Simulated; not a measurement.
**CH5 (doublet): one geometry, many settings at distance C1–H5 along a hydrogen transfer = 1.013 Å**

What do other methods and options give for CH5 (doublet) at this geometry, and how long do they take?

Program: an electronic-structure code, Gaussian basis. Level of theory: the settings change from run to run. These are calculated values, not measurements.

7 further runs of the same task are left out: 1 for a mislabelled method, 5 that didn't finish, 1 set aside as unsound or not needed.

## 1. The system

The geometry derives from fragments relaxed apart (PBE0/def2-TZVP) and kept rigid, so it is no stationary point. A hydrogen atom is moved between rigid fragments.

6 atoms, charge 0, spin multiplicity 2.

Atoms are counted from 1 here; the program's logs count them from 0.

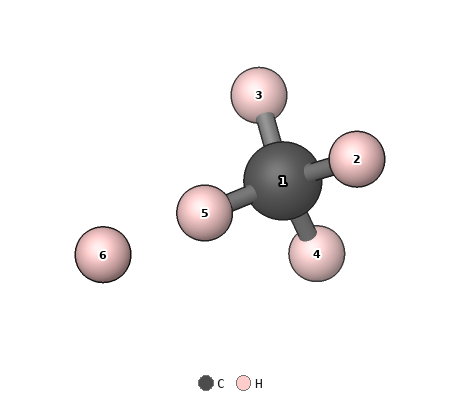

The geometry (carbon dark grey, hydrogen pink); atoms are numbered from 1 in the order of the file.

## 2. CCSDT(Q) on UHF/6-31G

Contents of in.yaml:

```yaml
crystal:
  periodic: [false, false, false]
  atoms:
    - {symbol: C, position_ang: [-0.133150, 0.000000, 0.000000]}
    - {symbol: H, position_ang: [-0.496356, 1.027301, 0.000000]}
    - {symbol: H, position_ang: [-0.496356, -0.513650, 0.889668]}
    - {symbol: H, position_ang: [-0.496356, -0.513650, -0.889669]}
    - {symbol: H, position_ang: [0.879850, 0.000000, 0.000000]}
    - {symbol: H, position_ang: [2.195850, 0.000000, 0.000000]}
basis:
  gaussian: {orbitals: 6-31G}
magnetization: {spin_polarized: true, initial_magnetization: 1}
correlation: {method: ccsdt_q, electrons: outside_noble_gas}
accuracy: high
scf: {lower_state_search: full}
```

Command:

```
$ dft run in.yaml --threads 1 --pin off --events-out ev --progress --plain --max-ram 2393MiB
```

The log of the run (excerpt; [...] marks lines left out):

```text
Functional definition: HF
  name "HF"
  cite "Fock, Z. Phys. 61, 126 (1930) doi:10.1007/BF01340294"
  parent pbe
[...]
468 factors; integrals over basis functions are off by at most 2.8e-9 eV
[...]
mean field -1106.28466539 eV, -40.6552115865 hartree, gradient 2.2e-8 eV, S^2 0.753019; 3 other end points of the search recorded, 0 dependent functions left out
1 core orbitals not correlated: weight in the atoms' cores, before any rotation towards them, 1.000 or more for the frozen orbitals, at most 0.000 for the correlated occupied ones
reference -1106.28466539 eV, -40.6552115865 hartree; 5, 4 occupied and 13, 14 virtual orbitals, 468 factors
second order -2.68809372 eV of doubles, -0.00000000 eV of singles
cycle   1  -3.04991585 eV  change   -3.6e-1 eV  update   4.3e-2
[...]
cycle  21  -3.26118047 eV  change  -8.5e-11 eV  update  4.4e-10
perturbative correction -0.00237921 eV, -0.0000874344 hartree
Total energy: -1109.54822507 eV, -40.7751451926 hartree
```

Wall time 3.7 s (1 thread of Intel Xeon Platinum 8259CL at 2.50GHz, shared host).

From the report: ⟨S²⟩ of the determinant 0.753 (pure doublet: 0.75); correlation -3.2636 eV; T1 0.006; largest double amplitude 0.05.

## 3. MP2 on ROHF/def2-mTZVP

in.yaml, as its differences from that of step 2:

```diff
@@ -10,6 +10,4 @@
 basis:
-  gaussian: {orbitals: 6-31G}
-magnetization: {spin_polarized: true, initial_magnetization: 1}
-correlation: {method: ccsdt_q, electrons: outside_noble_gas}
-accuracy: high
-scf: {lower_state_search: full}
+  gaussian: {orbitals: def2-mTZVP, point_charges: [{charge: -0.50, position_ang: [4.807, -0.411, 0.400]}]}
+magnetization: {spin_polarized: false, initial_magnetization: 1}
+correlation: {method: mp2, electrons: outside_noble_gas}
```

Launched as before.

The log of the run:

```text
Functional definition: HF
  name "HF"
  cite "Fock, Z. Phys. 61, 126 (1930) doi:10.1007/BF01340294"
  parent pbe
  exchange = exact_x
  correlation = 0
358 factors; integrals over basis functions are off by at most 1.1e-3 eV
mean field evaluation 1: about -1104.9059 eV, gradient 2.3e1 eV
mean field evaluation 2: about -1104.9073 eV, gradient 2.3e1 eV
mean field evaluation 4: about -1106.9146 eV, gradient 2.4e0 eV
mean field evaluation 8: about -1106.9564 eV, gradient 4.8e-4 eV
mean field -1106.95642535 eV, -40.6798983096 hartree, gradient 7.0e-7 eV, S^2 0.750000; 0 other end points of the search recorded, 0 dependent functions left out
mean field evaluation 16: about -1106.9821 eV, gradient 4.5e-1 eV
1 core orbitals not correlated: weight in the atoms' cores, before any rotation towards them, 1.000 or more for the frozen orbitals, at most 0.000 for the correlated occupied ones
reference -1106.95642535 eV, -40.6798983096 hartree; 5, 4 occupied and 28, 29 virtual orbitals, 358 factors
second order -3.94612168 eV of doubles, -0.01676962 eV of singles
Total energy: -1110.91931665 eV, -40.8255318788 hartree
```

Run time: 0.21 s. Hardware: 1 thread of Intel Xeon Platinum 8259CL at 2.50GHz, shared host.

## 4. MP2 on UHF/STO-3G

in.yaml, as its differences from that of step 3:

```diff
@@ -10,4 +10,5 @@
 basis:
-  gaussian: {orbitals: def2-mTZVP, point_charges: [{charge: -0.50, position_ang: [4.807, -0.411, 0.400]}]}
-magnetization: {spin_polarized: false, initial_magnetization: 1}
+  gaussian: {orbitals: STO-3G}
+magnetization: {spin_polarized: true, initial_magnetization: 1}
 correlation: {method: mp2, electrons: outside_noble_gas}
+output: {forces: true}
```

Same command.

The log of the run (excerpt; [...] marks lines left out):

```text
Functional definition: HF
  name "HF"
  cite "Fock, Z. Phys. 61, 126 (1930) doi:10.1007/BF01340294"
  parent pbe
[...]
129 factors; integrals over basis functions are off by at most 1.2e-5 eV
[...]
mean field -1093.06542624 eV, -40.1694135081 hartree, gradient 2.5e-6 eV, S^2 0.752194; 0 other end points of the search recorded, 0 dependent functions left out
1 core orbitals not correlated: weight in the atoms' cores, before any rotation towards them, 1.000 or more for the frozen orbitals, at most 0.000 for the correlated occupied ones
reference -1093.06542624 eV, -40.1694135081 hartree; 5, 4 occupied and 4, 5 virtual orbitals, 129 factors
second order -1.48367952 eV of doubles, -0.00000000 eV of singles
[...]
Total energy: -1094.54910577 eV, -40.2239377248 hartree
Atom 0 at    -0.133150     0.000000     0.000000 Å, force    -4.860534     0.000022     0.000000 eV/Å
Atom 1 at    -0.496356     1.027301     0.000000 Å, force    -0.178313     0.323840     0.000000 eV/Å
Atom 2 at    -0.496356    -0.513650     0.889668 Å, force    -0.178321    -0.161931     0.280468 eV/Å
Atom 3 at    -0.496356    -0.513650    -0.889669 Å, force    -0.178321    -0.161931    -0.280468 eV/Å
Atom 4 at     0.879850     0.000000     0.000000 Å, force     3.871806    -0.000000     0.000000 eV/Å
Atom 5 at     2.195850     0.000000     0.000000 Å, force     1.523683     0.000000     0.000000 eV/Å
Dipole moment:     0.017139     0.000000     0.000000 e Å
```

Run time: 0.12 s. Hardware: 1 thread of Intel Xeon Platinum 8259CL at 2.50GHz, shared host.

From the report: ⟨S²⟩ of the determinant 0.752 (pure doublet: 0.75).

## 5. CCSDT on UHF/6-31G

in.yaml, as its differences from that of step 4:

```diff
@@ -10,5 +10,5 @@
 basis:
-  gaussian: {orbitals: STO-3G}
+  gaussian: {orbitals: 6-31G, point_charges: [{charge: 1.00, position_ang: [4.912, -0.438, 0.385]}]}
 magnetization: {spin_polarized: true, initial_magnetization: 1}
-correlation: {method: mp2, electrons: outside_noble_gas}
+correlation: {method: ccsdt, electrons: outside_noble_gas, diis_vectors: 2}
 output: {forces: true}
```

Same command.

The log of the run (excerpt; [...] marks lines left out):

```text
Functional definition: HF
  name "HF"
  cite "Fock, Z. Phys. 61, 126 (1930) doi:10.1007/BF01340294"
  parent pbe
[...]
441 factors; integrals over basis functions are off by at most 1.1e-7 eV
[...]
mean field -1106.44659727 eV, -40.6611624733 hartree, gradient 3.2e-6 eV, S^2 0.753594; 1 other end points of the search recorded, 0 dependent functions left out
1 core orbitals not correlated: weight in the atoms' cores, before any rotation towards them, 1.000 or more for the frozen orbitals, at most 0.000 for the correlated occupied ones
reference -1106.44659727 eV, -40.6611624733 hartree; 5, 4 occupied and 13, 14 virtual orbitals, 441 factors
second order -2.69734063 eV of doubles, -0.00000000 eV of singles
cycle   1  -3.06100613 eV  change   -3.6e-1 eV  update   4.4e-2
[...]
cycle  14  -3.27557445 eV  change   -3.4e-7 eV  update   9.8e-7
[...]
Total energy: -1109.72217173 eV, -40.7815376143 hartree
Atom 0 at    -0.133150     0.000000     0.000000 Å, force    -4.017759    -0.007506     0.005887 eV/Å
Atom 1 at    -0.496356     1.027301     0.000000 Å, force    -0.132856     0.351055    -0.001807 eV/Å
Atom 2 at    -0.496356    -0.513650     0.889668 Å, force    -0.151849    -0.179489     0.313622 eV/Å
Atom 3 at    -0.496356    -0.513650    -0.889669 Å, force    -0.138779    -0.174458    -0.308510 eV/Å
Atom 4 at     0.879850     0.000000     0.000000 Å, force     3.552183     0.024989    -0.022008 eV/Å
Atom 5 at     2.195850     0.000000     0.000000 Å, force     1.043185    -0.046963     0.041282 eV/Å
Dipole moment:    -0.228587     0.004696    -0.004167 e Å
```

Wall time 4 s (1 thread of Intel Xeon Platinum 8259CL at 2.50GHz, shared host).

From the report: ⟨S²⟩ of the determinant 0.754 (pure doublet: 0.75); correlation -3.2756 eV; T1 0.007; largest double amplitude 0.05.

## 6. BCCD on ROHF/6-31++G**

in.yaml, as its differences from that of step 5:

```diff
@@ -10,5 +10,6 @@
 basis:
-  gaussian: {orbitals: 6-31G, point_charges: [{charge: 1.00, position_ang: [4.912, -0.438, 0.385]}]}
-magnetization: {spin_polarized: true, initial_magnetization: 1}
-correlation: {method: ccsdt, electrons: outside_noble_gas, diis_vectors: 2}
+  gaussian: {orbitals: "6-31++G**"}
+magnetization: {spin_polarized: false, initial_magnetization: 1}
+correlation: {method: bccd, electrons: valence}
+scf: {lower_state_search: full}
 output: {forces: true}
```

Same command.

The log of the run (excerpt; [...] marks lines left out):

```text
Functional definition: HF
  name "HF"
  cite "Fock, Z. Phys. 61, 126 (1930) doi:10.1007/BF01340294"
  parent pbe
[...]
454 factors; integrals over basis functions are off by at most 1.3e-3 eV
[...]
mean field -1106.85127398 eV, -40.6760340681 hartree, gradient 2.1e-6 eV, S^2 0.750000; 3 other end points of the search recorded, 0 dependent functions left out
[...]
1 core orbitals not correlated: weight in the atoms' cores, before any rotation towards them, 1.000 or more for the frozen orbitals, at most 0.000 for the correlated occupied ones
reference -1106.85127398 eV, -40.6760340681 hartree; 5, 4 occupied and 43, 44 virtual orbitals, 454 factors
second order -4.55859300 eV of doubles, -0.01841886 eV of singles
cycle   1  -5.01872176 eV  change   -4.4e-1 eV  update   4.3e-2
[...]
cycle  10  -5.17262277 eV  change   -1.4e-6 eV  update   2.1e-6
[...]
Total energy: -1112.02389675 eV, -40.8661244487 hartree
Atom 0 at    -0.133150     0.000000     0.000000 Å, force    -3.984308     0.000016    -0.000000 eV/Å
Atom 1 at    -0.496356     1.027301     0.000000 Å, force    -0.001577    -0.035000     0.000000 eV/Å
Atom 2 at    -0.496356    -0.513650     0.889668 Å, force    -0.001583     0.017492    -0.030300 eV/Å
Atom 3 at    -0.496356    -0.513650    -0.889669 Å, force    -0.001583     0.017492     0.030300 eV/Å
Atom 4 at     0.879850     0.000000     0.000000 Å, force     2.907640    -0.000000     0.000000 eV/Å
Atom 5 at     2.195850     0.000000     0.000000 Å, force     1.081411     0.000000    -0.000000 eV/Å
Dipole moment:    -0.075724    -0.000000     0.000000 e Å
```

Run time: 4.4 s. Hardware: 1 thread of Intel Xeon Platinum 8259CL at 2.50GHz, shared host.

From the report: correlation -5.1726 eV; largest double amplitude 0.04.

## 7. All runs side by side

Where basis and cores are those of an earlier FCI/6-31G run (-1109.5483 eV), and the state is the same kind, the miss against it is given.

| level | correlated | functions | energy (eV) | from FCI (meV) | time |
| --- | --- | --- | --- | --- | --- |
| CCSDT(Q) on UHF/6-31G | outside noble gas | 19 | -1109.5482 | 0.1 | 3.7 s |
| MP2 on ROHF/def2-mTZVP (beside a point charge) | outside noble gas | 34 | -1110.9193 |  | 0.21 s |
| MP2 on UHF/STO-3G | outside noble gas | 10 | -1094.5491 |  | 0.12 s |
| CCSDT on UHF/6-31G (beside a point charge) | outside noble gas | 19 | -1109.7222 |  | 4 s |
| BCCD on ROHF/6-31++G** | valence | 49 | -1112.0239 |  | 4.4 s |

## 8. Results

```
quantity                          value
    runs                              5
quickest      MP2 on UHF/STO-3G, 0.12 s
 slowest  BCCD on ROHF/6-31++G**, 4.4 s
```

What this shows: Total energies in different bases, with other cores or another treatment of relativity can't be set against each other. BCCD on ROHF/6-31++G** took 37 times as long as MP2 on UHF/STO-3G; the jobs differ in more than the method.
